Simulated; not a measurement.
# TePb (Fm-3m): modes against uniaxial strain along [001], part 3 of 3

Aim: how do the optical modes of TePb (Fm-3m) shift and split under this strain?

DFT PBE, scalar-relativistic, plane waves, PAW; PAW set soft_1.

So far, mean high-frequency dielectric constant: step 4 (modes at rest) 26.3; step 6 (strain -3 %) 27.5.

In doubt: the program warns that the response may not be converged on this k-mesh (step 8), which bears on the force constants and all frequencies.

## Step 8: Zone-centre modes of the member: uniaxial strain of +4 % along [001]

The zone-centre modes follow for uniaxial strain of +4 % along [001], with the response to a field.

File input.yaml:

```yaml
crystal:
  lattice:
    - [0.0, 3.2773789035, 3.4160983131]
    - [3.2773789035, 0.0, 3.4160983131]
    - [3.2773789035, 3.2773789035, 0.0]
  atoms:
    - { symbol: Te, position: [0.5, 0.5, 0.5] }
    - { symbol: Pb, position: [0.0, 0.0, 0.0] }
kpoints:
  mp_grid: { grid: [16, 16, 16] }
hamiltonian:
  xc: pbe
  pseudopotentials: { kind: paw, paw: { folder: soft_1 } }
scf:
  occupations: { method: fixed }
output:
  eigenvalues: true
phonons:
  method: dfpt
  dielectric: true
  rigid_motions: translations
```

Launch:

```sh
> dft run input.yaml --threads 4 --pin off --max-ram 10240MiB --backend cpu --events-out ev --progress --plain --runs-dir out
```

Numbers of over 12 decimals in the logs are rounded to 6 here.

What it wrote:

```text
[...]
Crystal: 2 atoms, lattice volume = 73.386 Å³
Basis set: ecut = 420 eV, 1435 PW (Γ), exchange–correlation on 64×64×64 points (8 copies of the dense FFT grid, shifted against one another)
Bands: 19, of which v1, the nominal top of the filled ones, is band 15 counted from 1 (14 counted from 0)
Symmetry: 16 space group operations
k-points: 1098 of 4096 (irreducible under 2 space group operations, time reversal used)
[...]
optical modes at Γ + LO–TO along q̂ = [1.0000, 0.0000, 0.0000]:
      ω (cm⁻¹)  modes    IR ((D/Å)²/amu)
[...]
optical modes at Γ + LO–TO along q̂ = [0.0000, 1.0000, 0.0000]:
      ω (cm⁻¹)  modes    IR ((D/Å)²/amu)
[...]
25.79      1            10.4620
        110.63      1            10.4620
  optical modes at Γ + LO–TO along q̂ = [0.0000, 0.0000, 1.0000]:
      ω (cm⁻¹)  modes    IR ((D/Å)²/amu)
         25.79      2            20.9241
         85.08      1             7.7450
[key lines of the parts left out:]
SCF converged after 9 iterations
Free energy (F): -18889.670089 eV
Fermi energy:    7.520377 eV
```

Elapsed: 6.6 min, on 4 threads of Arm Neoverse V2, shared host; peak memory 4.9 GiB.

Numbers from this step:

```yaml
sum_rule_residual_before_enforcement: 1.71e-4 eV/Å²
miss_of_the_charge_sum_rule: 0.01578 e
estimated_error_of_the_dielectric_tensor: 0.1040
estimated_error_of_the_born_charges: 0.03933 e
highest_optical_mode_at_the_zone_centre_no_lo_to_term: 25.79 cm⁻¹
lowest_optical_zone_centre_mode: -49.65 cm⁻¹
mean_high_frequency_dielectric_constant: 25.25
largest_born_charge_third_of_the_trace: -5.706 e
top_of_the_zone_centre_spectrum_with_the_field: 110.6 cm⁻¹
```

Without the LO-TO term. Patterns of degenerate modes are one choice out of their space. The modes at Γ (shares of kinetic energy by element, %) (negative means imaginary):

```csv
mode,frequency (cm⁻¹),symmetry,Te %,Pb %
1,-49.6,A2u,62,38
2,0.0,acoustic,38,62
3,0.0,acoustic,38,62
4,0.0,acoustic,38,62
5,25.8,Eu,62,38
6,25.8,Eu,62,38
```

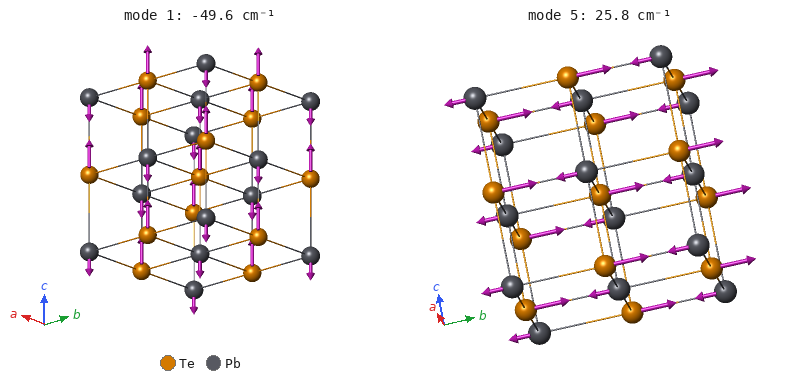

Displacement patterns of modes 1 and 5 at Γ; arrows are exaggerated. Some periodic images of atoms are drawn too.

Transverse modes; imaginary modes are left out. Infrared lines, with heights relative to the strongest:

```csv
position (cm⁻¹),label,relative intensity
26,Eu,100
```

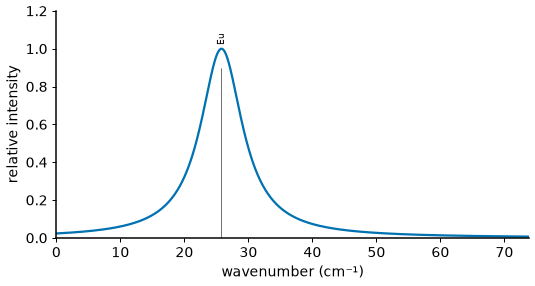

The infrared spectrum, broadened with Lorentzians of width 8 cm⁻¹; bars mark the lines.

Without the LO-TO term the lowest optical mode is imaginary, 49.6i cm⁻¹, so the energy falls along it, and the highest lies at 25.8 cm⁻¹.

The log warns of the k mesh: “the force constants stand on the 16×16×16 k-mesh, whose period is 13.51 times the interband length at k = (0.0000, 0.0000, -0.5000), direct gap 0.829 eV, under 14: take them and everything formed from them as unconverged”. So the frequencies of this run count as unconverged too.

## Step 9: All members side by side

The members are set side by side, also those not shown above.

Stress is positive in compression; energies are extrapolated to zero smearing, and E0 is that at rest; the axis is the direction of the strain; imaginary frequencies occur in the series; the edges not held and the atoms are relaxed in each cell. State of the crystal along the series:

```csv
strain (%),stress along the axis (GPa),free strain along [100] (%),free strain along [010] (%),E - E0 (meV/atom),gap on mesh (eV),ε∞ along the axis,"ε∞ across the axis, mean",ε0 along the axis,"ε0 across the axis, mean","largest Born charge in size, a third of the trace (e)","top mode with the field, highest of q along x, y and z (cm⁻¹)"
-3,3.797,0.1562,0.1562,11.85,0.7321,29.32,26.62,119,676.1,5.788,127.3
-2,2.371,0.1086,0.1086,5.038,0.779,28.23,26.47,148.6,567,5.767,120.6
-1,1.111,0.06112,0.06112,1.208,0.8129,27.23,26.37,215.2,512.2,5.75,114.2
0,0.004473,0,0,0,0.8344,26.31,26.31,476.1,476.1,5.737,107.9
1,-0.9652,-0.05362,-0.05362,1.085,0.8453,25.45,26.27,-,-,5.727,108.8
2,-1.81,-0.1079,-0.1079,4.172,0.847,24.65,26.25,-,-,5.715,109.4
3,-2.541,-0.1645,-0.1645,8.992,0.8409,23.9,26.25,-,-,5.71,110.1
4,-3.169,-0.2232,-0.2232,15.3,0.8288,23.2,26.27,-,-,5.706,110.6
```

Without the LO-TO term; optical modes are counted from below at rest and tracked from member to member by their patterns, and modes that stay within 0.3 cm⁻¹ of each other stand once; labels, where given, are those at rest; imaginary frequencies occur in the series; the edges not held and the atoms are relaxed in each cell. Optical modes along the series:

```csv
strain (%),"optical mode 1 T1u, singlet (cm⁻¹)","optical mode 2 T1u, doublet (cm⁻¹)"
-3,63.19,20.64
-2,52.57,22.8
-1,40.62,24.22
0,25.36,25.36
1,-16.27,25.93
2,-32.87,26.14
3,-42.57,26.09
4,-49.65,25.79
```

Value and slope at zero strain of a cubic (a lower polynomial where under five rows exist) through the rows within 2 % of rest. Slopes at rest:

```csv
mode,frequency (cm⁻¹),shift per percent of strain (cm⁻¹),shift per GPa of compressive stress (cm⁻¹)
"optical mode 2 T1u, doublet",25.3,0.86,-0.83
```

## Step 10: Outcome

```
members                                                          : 8
highest optical mode at the zone centre (no LO-TO term), at rest : 25.36 cm⁻¹
Young’s modulus along [001]                                      : 104 GPa
optical mode 2 T1u, doublet, shift per percent                   : 0.86 cm⁻¹
```

In words: The stress changes by 1.04 GPa for each percent, a Young’s modulus of 104 GPa along [001]. For each percent the free edge responds with -0.06 %. The strain lowers the symmetry: the level at 25.4 cm⁻¹ splits, into -49.6 and 25.8 cm⁻¹ at +4 %. Within 2 % of rest optical mode 2 T1u, doublet bends away from a straight line, so a single slope holds only near rest. A mode is imaginary at strain (%) 1, 2, 3 and 4, where this structure is not a minimum. 1 further member of the series met a limit of time or did not converge and is missing. With the field response the log warns that the k mesh is coarse for the force constants too, so the frequencies are to be taken as unconverged. These are harmonic frequencies at zero temperature: anharmonic shifts, linewidths and thermal expansion are left out. Spin-orbit coupling is left out, which can matter for the heavy elements here. Only the zone centre was solved, so an instability at another wavevector cannot show here.

[Logs are printed without paths, hosts, clocks, repeated set-up lines and the standing remarks that a program may print on its own settings, such as how far it seeks lower states.]

[Hosts, paths, dates, database ids (printed as entryN), source tags and the programs' standing remarks are cut or masked in the printed files.]
